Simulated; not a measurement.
# The substitutional impurity I_P in BP (F-43m) at charge 0

How does the lattice of BP (F-43m) respond to I_P at charge 0, and which states lie at the filling edge? The model is a cell of 54 host atoms with 1 P taken out and 1 I put in.

Method: plane-wave PAW DFT, r2SCAN; relaxation and single points of a defect supercell.

## 1. The starting structure

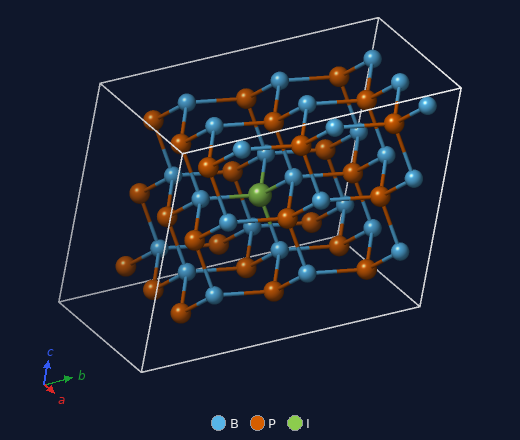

The cell as given, slightly off an axis (boron blue, phosphorus orange, iodine green).

The cell holds 54 atoms: 27 B, 26 P and 1 I. Cell: a = 9.623 Å, b = 9.623 Å, c = 9.623 Å, α = 60.0°, β = 60.0°, γ = 60.0°. It derives from BP (space group F-43m). Nearest the centre at fractional (0.250, 0.583, 0.583): I10 at 0.00 Å, B35 at 1.96 Å, B29 at 1.96 Å, B17 at 1.96 Å, B33 at 1.96 Å, P28 at 3.21 Å, P14 at 3.21 Å, P6 at 3.21 Å.

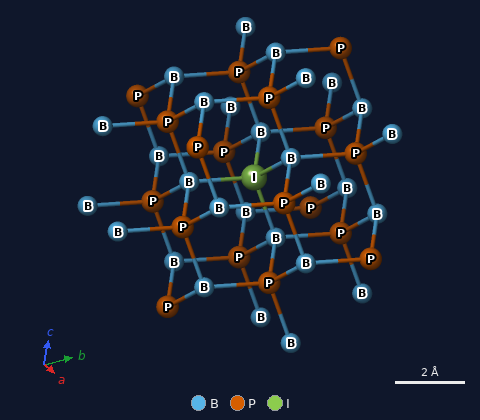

The atoms within 5 Å of the centre.

The host's dielectric constants go in as inputs: 9.31 for the electrons alone, 9.42 with the ions, computed on the host (DFPT, PBEsol, on the r2SCAN cell), and a cell off the functional's own equilibrium shifts the ionic part.

The cell's shortest repeat is 9.6 Å.

## 2. Relaxation, r2SCAN

Each atom starts 0.05 Å or so off its site in a random direction: a symmetric start keeps its symmetry, and would miss off-centre moves and Jahn–Teller distortions. Forces are taken on a 2×2×2 shifted mesh.

The input, q0.relax/input.yaml:

```yaml
crystal:
  lattice:
    - [0.0, 6.80455623, 6.80455623]
    - [6.80455623, 0.0, 6.80455623]
    - [6.80455623, 6.80455623, 0.0]
  atoms:
    - { symbol: B, position: [0.0, 0.0, 0.0] }
    - { symbol: P, position: [0.25, 0.25, 0.25] }
    - { symbol: B, position: [0.0, 0.0, 0.33333333] }
    - { symbol: P, position: [0.25, 0.25, 0.58333333] }
    - { symbol: B, position: [0.0, 0.0, 0.66666667] }
    - { symbol: P, position: [0.25, 0.25, 0.91666667] }
    - { symbol: B, position: [0.0, 0.33333333, 0.0] }
    - { symbol: P, position: [0.25, 0.58333333, 0.25] }
    - { symbol: B, position: [0.0, 0.33333333, 0.33333333] }
    - { symbol: I, position: [0.25, 0.58333333, 0.58333333] }
    - { symbol: B, position: [0.0, 0.33333333, 0.66666667] }
    - { symbol: P, position: [0.25, 0.58333333, 0.91666667] }
    - { symbol: B, position: [0.0, 0.66666667, 0.0] }
    - { symbol: P, position: [0.25, 0.91666667, 0.25] }
    - { symbol: B, position: [0.0, 0.66666667, 0.33333333] }
    - { symbol: P, position: [0.25, 0.91666667, 0.58333333] }
    - { symbol: B, position: [0.0, 0.66666667, 0.66666667] }
    - { symbol: P, position: [0.25, 0.91666667, 0.91666667] }
    - { symbol: B, position: [0.33333333, 0.0, 0.0] }
    - { symbol: P, position: [0.58333333, 0.25, 0.25] }
    - { symbol: B, position: [0.33333333, 0.0, 0.33333333] }
    - { symbol: P, position: [0.58333333, 0.25, 0.58333333] }
    - { symbol: B, position: [0.33333333, 0.0, 0.66666667] }
    - { symbol: P, position: [0.58333333, 0.25, 0.91666667] }
    - { symbol: B, position: [0.33333333, 0.33333333, 0.0] }
    - { symbol: P, position: [0.58333333, 0.58333333, 0.25] }
    - { symbol: B, position: [0.33333333, 0.33333333, 0.33333333] }
    - { symbol: P, position: [0.58333333, 0.58333333, 0.58333333] }
    - { symbol: B, position: [0.33333333, 0.33333333, 0.66666667] }
    - { symbol: P, position: [0.58333333, 0.58333333, 0.91666667] }
    - { symbol: B, position: [0.33333333, 0.66666667, 0.0] }
    - { symbol: P, position: [0.58333333, 0.91666667, 0.25] }
    - { symbol: B, position: [0.33333333, 0.66666667, 0.33333333] }
    - { symbol: P, position: [0.58333333, 0.91666667, 0.58333333] }
    - { symbol: B, position: [0.33333333, 0.66666667, 0.66666667] }
    - { symbol: P, position: [0.58333333, 0.91666667, 0.91666667] }
    - { symbol: B, position: [0.66666667, 0.0, 0.0] }
    - { symbol: P, position: [0.91666667, 0.25, 0.25] }
    - { symbol: B, position: [0.66666667, 0.0, 0.33333333] }
    - { symbol: P, position: [0.91666667, 0.25, 0.58333333] }
    - { symbol: B, position: [0.66666667, 0.0, 0.66666667] }
    - { symbol: P, position: [0.91666667, 0.25, 0.91666667] }
    - { symbol: B, position: [0.66666667, 0.33333333, 0.0] }
    - { symbol: P, position: [0.91666667, 0.58333333, 0.25] }
    - { symbol: B, position: [0.66666667, 0.33333333, 0.33333333] }
    - { symbol: P, position: [0.91666667, 0.58333333, 0.58333333] }
    - { symbol: B, position: [0.66666667, 0.33333333, 0.66666667] }
    - { symbol: P, position: [0.91666667, 0.58333333, 0.91666667] }
    - { symbol: B, position: [0.66666667, 0.66666667, 0.0] }
    - { symbol: P, position: [0.91666667, 0.91666667, 0.25] }
    - { symbol: B, position: [0.66666667, 0.66666667, 0.33333333] }
    - { symbol: P, position: [0.91666667, 0.91666667, 0.58333333] }
    - { symbol: B, position: [0.66666667, 0.66666667, 0.66666667] }
    - { symbol: P, position: [0.91666667, 0.91666667, 0.91666667] }
  host:
    repeats: [3, 3, 3]
    atoms:
      - { symbol: B, position: [0.0, 0.0, 0.0] }
      - { symbol: P, position: [0.75, 0.75, 0.75] }
basis:
  ecutwfc: 500
  xc_grid: 2
hamiltonian:
  xc: r2scan
  pseudopotentials: { kind: paw, paw: { folder: soft_1 } }
kpoints:
  mp_grid: { grid: [2, 2, 2], shift: [0.5, 0.5, 0.5] }
scf:
  occupations: { method: fixed }
  max_iter: 100
output:
  forces: true
  charged_corrections:
    epsilon: 9.31
    static_epsilon: 9.42
    defect_position: [0.25, 0.583333, 0.583333]
relax:
  f_tol: 0.02
  max_steps: 80
  random_displacement: { amplitude: 0.05, seed: 5880 }
checkpoint:
  write: "../q0.relax.run"
  compress: false
  write_wavefunctions: true
  write_every: 100000
```

Started as:

```console
> dft run input.yaml --threads 4 --pin off --max-ram 7536MiB --backend cpu --events-out ev --progress --plain --runs-dir out
```

Numbers of over 12 decimals in the logs are rounded to 6 here.

The log of the run:

```text
[... repeated set-up lines and file paths are left out, and long positions are rounded to six places ...]
Engine: dft, aarch64-unknown-linux-gnu
Pseudopotentials: kind: paw
Pseudopotential: B, paw, valence charge 3, recommended cutoff 500 eV (meta_gga), soft_1/B.paw
Pseudopotential: P, paw, valence charge 5, recommended cutoff 500 eV (meta_gga), soft_1/P.paw
Pseudopotential: I, paw, valence charge 17, recommended cutoff 500 eV (meta_gga), soft_1/I.paw
Functional definition: r2SCAN
  parameter k0 = 0.174
  parameter k1 = 0.065
  parameter a1 = 4.9479
  exchange = r2scan_x(k0 = k0, k1 = k1, a1 = a1)
  correlation = r2scan_c
Crystal: 54 atoms, lattice volume = 630.129 Å³
Basis set: ecut = 500 eV, 16049 PW (Γ), exchange–correlation on 144×144×144 points (8 copies of the dense FFT grid, shifted against one another)
Bands: 168, of which v1, the nominal top of the filled ones, is band 114 counted from 1 (113 counted from 0)
Symmetry: 1 space group operations
k-points: 4 of 8 (time reversal used)
Non-local potential: B, projectors of the file, l = 0: 2, l = 1: 2, l = 2: 1
Non-local potential: P, projectors of the file, l = 0: 2, l = 1: 2, l = 2: 1
Non-local potential: I, projectors of the file, l = 0: 2, l = 1: 2, l = 2: 2, l = 3: 1
PAW form: soft (Blöchl's): semilocal exchange-correlation on the pseudo side does not see the compensation charge
PAW frozen core: B, regenerated for the run's functional (the file was generated under x = pbe(κ = 0.804, μ = 0.219515), c = pbe(β = 0.066725))
PAW frozen core: P, regenerated for the run's functional (the file was generated under x = pbe(κ = 0.804, μ = 0.219515), c = pbe(β = 0.066725))
PAW frozen core: I, regenerated for the run's functional (the file was generated under x = pbe(κ = 0.804, μ = 0.219515), c = pbe(β = 0.066725))
PAW one-centre angular grid: B, 302 points (default); XC on 223 of its mesh's 2233 points in the sphere
PAW one-centre angular grid: P, 302 points (default); XC on 160 Gauss nodes
PAW one-centre angular grid: I, 590 points (default); XC on 160 Gauss nodes
Initial density: superposition of atomic densities (chi_scale 0.1, normalization cell, long waves kept (reshape's long-wave potential 0.24 eV rms))
Initial wavefunctions: pseudopotential atomic-orbital guess
Functional: x = r2scan, c = r2scan; τ floored in thin density (d = 2e-4 eV/Å³)
SCF iter   1: F=—  HF=-31527.722827 eV  |F-HF|=—  |Δ(HF+E_count)|=         —  Δρ=9.05e-2  dr2=8.00e1  dr2_τ=5.99e0  ethr=3.10e-3  ⟨swp⟩=5.8  Hψ=2386  notcnv=0  defer=198
preconditioner: auto → Resta (q_TF=auto, 2.303 Å⁻¹)  ε∞=4.5  [insulator: Δε(μ)=0.032 eV  Ē_g=11.754 eV  n_scr=136 (ndim 8)  ℏωp=21.8 eV  f_vac=0.000  ε∞_Penn≈4.5]
SCF iter   2: F=—  HF=-31511.075572 eV  |F-HF|=—  |Δ(HF+E_count)|=    1.66e1  Δρ=4.47e-2  dr2=1.58e1  dr2_τ=2.48e-1  ethr=3.10e-3  ⟨swp⟩=5.8  Hψ=1266  notcnv=0  defer=197
SCF iter   3: F=—  HF=-31508.781405 eV  |F-HF|=—  |Δ(HF+E_count)|=    2.29e0  Δρ=9.32e-3  dr2=6.51e-1  dr2_τ=1.85e-2  ethr=3.10e-3  ⟨swp⟩=5.8  Hψ=1024  notcnv=0  defer=203
SCF iter   4: F=—  HF=-31508.840258 eV  |F-HF|=—  |Δ(HF+E_count)|=   5.89e-2  Δρ=2.38e-3  dr2=5.99e-2  dr2_τ=3.41e-3  ethr=2.86e-4  ⟨swp⟩=4.0  Hψ=1174  notcnv=0  defer=207
SCF iter   5: F=—  HF=-31508.838262 eV  |F-HF|=—  |Δ(HF+E_count)|=   2.00e-3  Δρ=6.88e-4  dr2=5.32e-3  dr2_τ=3.40e-4  ethr=2.63e-5  ⟨swp⟩=4.0  Hψ=894  notcnv=0  defer=208
SCF iter   6: F=—  HF=-31508.838554 eV  |F-HF|=—  |Δ(HF+E_count)|=   2.93e-4  Δρ=1.71e-4  dr2=2.35e-4  dr2_τ=1.04e-5  ethr=2.33e-6  ⟨swp⟩=4.0  Hψ=1136  notcnv=0  defer=208
SCF iter   7: F=—  HF=-31508.838627 eV  |F-HF|=—  |Δ(HF+E_count)|=   7.22e-5  Δρ=5.03e-5  dr2=2.67e-5  dr2_τ=1.03e-6  ethr=1.03e-7  ⟨swp⟩=3.0  Hψ=925  notcnv=0  defer=208
SCF iter   8: F=-31508.838626 eV  HF=-31508.838628 eV  |F-HF|=2.30e-6  |Δ(HF+E_count)|=   1.37e-6  Δρ=1.41e-5  dr2=3.19e-6  dr2_τ=1.08e-7  ethr=4.39e-9  ⟨swp⟩=6.0  Hψ=2228  notcnv=0
SCF 1 converged in 8 iterations: F = -31508.838626 eV  dr2 = 3.19e-6
  greatest PAW one-centre occupation: 0.999 electrons in one spin orbital (limit 2), on the I atom at site 9 (counted from 0), in its partial waves of l = 2
relax step   1: F+E_penalty+E_count = -31508.83862577 eV  Δ(F+E_penalty+E_count) = +0.000e0 eV  max|allowed force component| = 4.007e0 eV/Å  Δτ_max = 0.0000 Å  (8 SCF iters, dr2 threshold 1.00e-5 eV, accepted)
[... the SCF cycles and remarks between the steps are left out from here to the last step ...]
relax step   2: F+E_penalty+E_count = -31511.69089820 eV  Δ(F+E_penalty+E_count) = -2.852e0 eV  max|allowed force component| = 1.313e0 eV/Å  Δτ_max = 0.1755 Å  (6 SCF iters, dr2 threshold 1.00e-4 eV, accepted)
relax step   3: F+E_penalty+E_count = -31512.23764966 eV  Δ(F+E_penalty+E_count) = -5.468e-1 eV  max|allowed force component| = 4.857e-1 eV/Å  Δτ_max = 0.1767 Å  (5 SCF iters, dr2 threshold 1.00e-4 eV, accepted)
relax step   4: F+E_penalty+E_count = -31512.23470994 eV  Δ(F+E_penalty+E_count) = +2.940e-3 eV  max|allowed force component| = 5.038e-1 eV/Å  Δτ_max = 0.1156 Å  (5 SCF iters, dr2 threshold 2.53e-5 eV, rejected (line search))
relax step   5: F+E_penalty+E_count = -31512.27329884 eV  Δ(F+E_penalty+E_count) = -3.565e-2 eV  max|allowed force component| = 4.459e-2 eV/Å  Δτ_max = 0.0561 Å  (7 SCF iters, accepted)
relax step   6: F+E_penalty+E_count = -31512.27370548 eV  Δ(F+E_penalty+E_count) = -4.066e-4 eV  max|allowed force component| = 3.936e-2 eV/Å  Δτ_max = 0.0072 Å  (5 SCF iters, accepted)
SCF iter   1: F=—  HF=-31512.274016 eV  |F-HF|=—  |Δ(HF+E_count)|=         —  Δρ=9.94e-5  dr2=1.29e-4  dr2_τ=5.28e-5  ethr=4.10e-7  ⟨swp⟩=6.0  Hψ=1356  notcnv=0  defer=208
SCF iter   2: F=—  HF=-31512.274065 eV  |F-HF|=—  |Δ(HF+E_count)|=   4.87e-5  Δρ=5.10e-5  dr2=2.20e-5  dr2_τ=3.33e-7  ethr=5.65e-8  ⟨swp⟩=2.0  Hψ=1160  notcnv=0  defer=206
SCF iter   3: F=—  HF=-31512.273850 eV  |F-HF|=—  |Δ(HF+E_count)|=   2.15e-4  Δρ=1.73e-5  dr2=1.35e-6  dr2_τ=3.93e-8  ethr=9.64e-9  ⟨swp⟩=2.0  Hψ=942  notcnv=0  defer=202
SCF iter   4: F=—  HF=-31512.273850 eV  |F-HF|=—  |Δ(HF+E_count)|=   2.14e-7  Δρ=4.26e-6  dr2=1.74e-7  dr2_τ=1.04e-8  ethr=5.91e-10  ⟨swp⟩=3.0  Hψ=946  notcnv=0  defer=202
SCF iter   5: F=-31512.273850 eV  HF=-31512.273850 eV  |F-HF|=2.84e-9  |Δ(HF+E_count)|=  3.86e-10  Δρ=1.23e-6  dr2=8.87e-9  dr2_τ=2.54e-10  ethr=4.39e-11  ⟨swp⟩=5.0  Hψ=2109  notcnv=0
SCF 7 converged in 5 iterations: F = -31512.273850 eV  dr2 = 8.87e-9
relax step   7: F+E_penalty+E_count = -31512.27385020 eV  Δ(F+E_penalty+E_count) = -1.447e-4 eV  max|allowed force component| = 3.649e-3 eV/Å  Δτ_max = 0.0036 Å  (5 SCF iters, accepted)
NSCF: frozen V_eff on 4 k-points
the band table was solved once a step of the walk had ended and its energy, with any forces and stress, was formed, with the checks that follow a solve (4055 applications of the Hamiltonian). They found nothing against the state; [...]
iter 1 solved again at ethr=3.89e-12 eV; its pass at ethr=3.10e-3 eV (dr2=8.88e-9 eV) is discarded
SCF iter   1: F=—  HF=-31512.273850 eV  |F-HF|=—  |Δ(HF+E_count)|=         —  Δρ=1.23e-6  dr2=8.88e-9  dr2_τ=2.54e-10  ethr=3.89e-12  ⟨swp⟩=1.0  Hψ=1880  notcnv=0
SCF iter   2: F=-31512.273850 eV  HF=-31512.273850 eV  |F-HF|=1.29e-9  |Δ(HF+E_count)|=   2.95e-9  Δρ=7.88e-7  dr2=3.42e-9  dr2_τ=5.31e-11  ethr=3.89e-12  ⟨swp⟩=3.2  Hψ=1581  notcnv=0
SCF 8 converged in 2 iterations: F = -31512.273850 eV  dr2 = 3.42e-9
NSCF: frozen V_eff on 4 k-points
the band table was solved once a step of the walk had ended and its energy, with any forces and stress, was formed, with the checks that follow a solve (2511 applications of the Hamiltonian). They found nothing against the state; [...]
SCF converged after 2 iterations
Free energy (F): -31512.273850 eV
Harris-Foulkes:  -31512.273850 eV  (|F-HF|=1.29e-9)
Internal energy: -31512.273850 eV  (E = F + TS)
E sigma→0 (E₀):  -31512.273850 eV
Fermi energy:    11.043485 eV
--- Per-component energies (eV) ---
  E_band       = 199.986718
  E_kinetic    = 3365.475794
  E_local      = -3959.433995  (includes V_loc(G=0)·N_el)
  E_nonlocal   = 1135.437013
  E_hartree    = 1566.274842
  E_xc         = -2780.101055
  E_vxc        = -3005.643997  (∫ρ·V_xc dr)
  E_paw        = -21669.907064  (= ΣΔE_a)
  E_vpaw       = -606.102058  (= ΣTr[D̂ρ^β])
  E_aug_tail   = -0.000666  (compensation charges beyond the density's cutoff)
  E_vtau       = 137.704937  (kinetic-family band-sum trace: ∫τ·v_τ [+ j·A + Jᵃ·Aᵃ] dr)
  E_ewald      = -9167.231973
  E_core_change = -2.786748  (= ΣΔE_core)
  E_smearing   = -0.000000  (= −TS)
  E_closure    = -0.000000  (closes the sum)
  Σ components = -31512.273850   (vs F -31512.273850, Δ=0.00e0)
--- Forces (eV/Å), atoms counted from 1 ---
  atom   1  B      0.00028500     0.00003532    -0.00004883
  atom   2  P      0.00079733    -0.00006648     0.00056348
  [... 5 atoms left out ...]
  atom   8  P     -0.00145727    -0.00182182    -0.00036393
  [... 1 atom left out ...]
  atom  10  I     -0.00257948    -0.00152747     0.00233316
  [... 3 atoms left out ...]
  atom  14  P     -0.00088459    -0.00071367     0.00025355
  [... 1 atom left out ...]
  atom  16  P      0.00106447    -0.00062681     0.00076755
  atom  17  B      0.00332936    -0.00112413    -0.00046223
  [... 4 atoms left out ...]
  atom  22  P      0.00096210    -0.00113987    -0.00139931
  [... 3 atoms left out ...]
  atom  26  P     -0.00076186    -0.00093462     0.00069012
  [... 2 atoms left out ...]
  atom  29  B     -0.00007446     0.00267672     0.00054341
  [... 3 atoms left out ...]
  atom  33  B      0.00363310     0.00342223    -0.00229671
  [... 1 atom left out ...]
  atom  35  B     -0.00099927    -0.00083591    -0.00088692
  [... 19 atoms left out ...]
  max |Σ_I F_I| component: 1.56e-3 eV/Å
--- Band table (eV) ---
  k-point 0: bands = ["-38.9002", "-38.9000", "-38.8766", "-38.8763", [... 160 left out ...] "15.8965", "16.0947", "16.0949", "16.9912"]
  k-point 1: bands = ["-38.9002", "-38.9000", "-38.8766", "-38.8763", [... 160 left out ...] "15.9340", "16.0073", "16.0642", "16.1681"]
  [... further k-points left out ...]
--- Relaxed structure (7 steps of the walk, 6 accepted, 0 SCFs on fresh bases) ---
  F+E_penalty+E_count = -31512.27385020 eV   max|allowed force component| = 3.649e-3 eV/Å
  atoms:
    - { symbol: B, position: [-0.000293, 7.486049793021508e-5, 0.000421] }
    - { symbol: P, position: [0.250085, 0.250151, 0.250500] }
    [... 5 atoms left out ...]
    - { symbol: P, position: [0.250259, 0.583415, 0.245480] }
    [... 1 atom left out ...]
    - { symbol: I, position: [0.246703, 0.579863, 0.580217] }
    [... 3 atoms left out ...]
    - { symbol: P, position: [0.249806, 0.921644, 0.245695] }
    [... 1 atom left out ...]
    - { symbol: P, position: [0.248701, 0.919993, 0.582199] }
    - { symbol: B, position: [-0.040225, 0.681876, 0.682243] }
    [... 4 atoms left out ...]
    - { symbol: P, position: [0.588482, 0.245345, 0.583316] }
    [... 3 atoms left out ...]
    - { symbol: P, position: [0.588484, 0.582964, 0.245696] }
    [... 2 atoms left out ...]
    - { symbol: B, position: [0.348728, 0.292905, 0.682254] }
    [... 3 atoms left out ...]
    - { symbol: B, position: [0.348783, 0.681943, 0.293136] }
    [... 1 atom left out ...]
    - { symbol: B, position: [0.341552, 0.674707, 0.675054] }
    [... 19 atoms left out ...]
```

It took 3.5 min on 4 threads of Arm Neoverse V1, shared host; peak memory 3.1 GiB; 14 min of CPU time.

Relaxation path:

| step | energy less that of the first step (eV) | largest force component (eV/Å) |
| --- | --- | --- |
| 1 | 0.0000 | 4.0073 |
| 2 | -2.8523 | 1.3132 |
| 3 | -3.3990 | 0.4857 |
| 4 | -3.3961 | 0.5038 |
| 5 | -3.4347 | 0.0446 |
| 6 | -3.4351 | 0.0394 |
| 7 | -3.4352 | 0.0036 |

Relaxation step 4 was tried and not accepted.

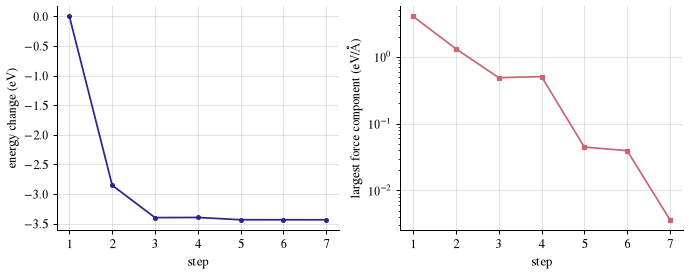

Energy and largest force along the relaxation.

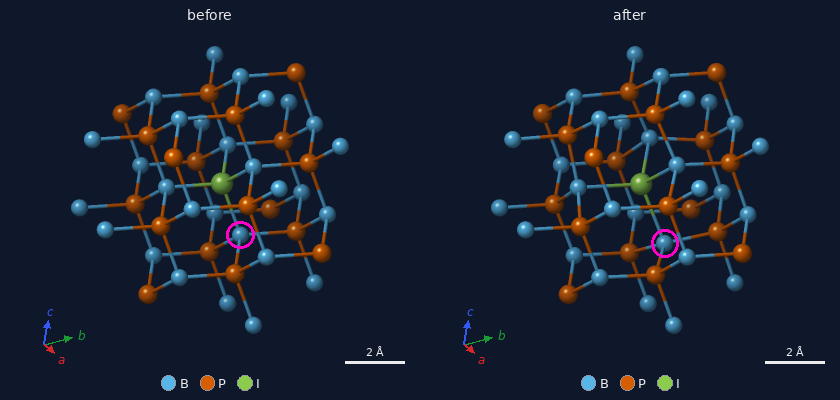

Before and after: the atoms that start within 5 Å of the centre. B33, which moves most, is ringed if it is among them.

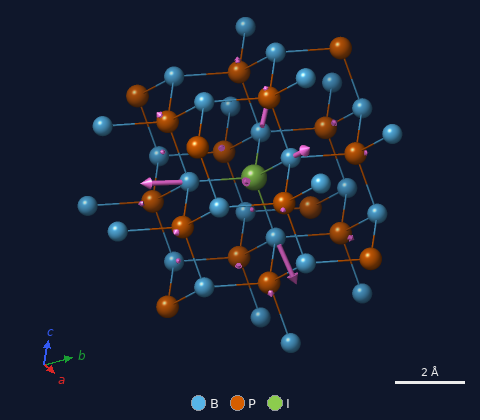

Displacements in the relaxation from the typed sites near the centre, exaggerated, the mean shift taken out; the longest in the cell stands for 0.32 Å.

The atoms that moved most (Å, from the sites as typed, ahead of the random displacement, the mean shift of all atoms taken out):

| atom | dx | dy | dz | length |
| --- | --- | --- | --- | --- |
| B33 | -0.168 | -0.168 | 0.211 | 0.318 |
| B29 | -0.168 | 0.211 | -0.168 | 0.318 |
| B17 | 0.211 | -0.168 | -0.168 | 0.317 |
| B35 | 0.113 | 0.113 | 0.113 | 0.196 |
| I10 | -0.044 | -0.044 | -0.044 | 0.076 |
| P6 | 0.006 | 0.035 | -0.031 | 0.047 |
| P48 | 0.035 | 0.006 | -0.031 | 0.047 |
| P14 | 0.006 | -0.031 | 0.035 | 0.047 |

The largest force component ends at 0.0036 eV/Å, within the tolerance of 0.02 eV/Å. The energy fell by 3.44 eV, counted from the randomly displaced start.

Neighbours of I10 at the end:

| atom | distance (Å) |
| --- | --- |
| B35 | 2.236 |
| B17 | 2.257 |
| B29 | 2.257 |
| B33 | 2.258 |
| P4 | 3.187 |
| P46 | 3.187 |
| P8 | 3.187 |
| P52 | 3.255 |
| P48 | 3.255 |
| P6 | 3.255 |
| P22 | 3.255 |
| P26 | 3.255 |
| P14 | 3.255 |
| P12 | 3.292 |
| P16 | 3.292 |
| P28 | 3.292 |

(Continued in part 2 of 2.)

[Logs are printed without paths, hosts, clocks, repeated set-up lines and the standing remarks that a program may print on its own settings, such as how far it seeks lower states.]

[Hosts, paths, dates, database ids (printed as entryN), source tags and the programs' standing remarks are cut or masked in the printed files.]

[A defect's name tells the site on which it was built; relaxed atoms can leave that site.]

[For some hosts the program warned that the k-mesh of the response run may be too coarse for force constants and the static dielectric constant; such warnings are not shown here.]
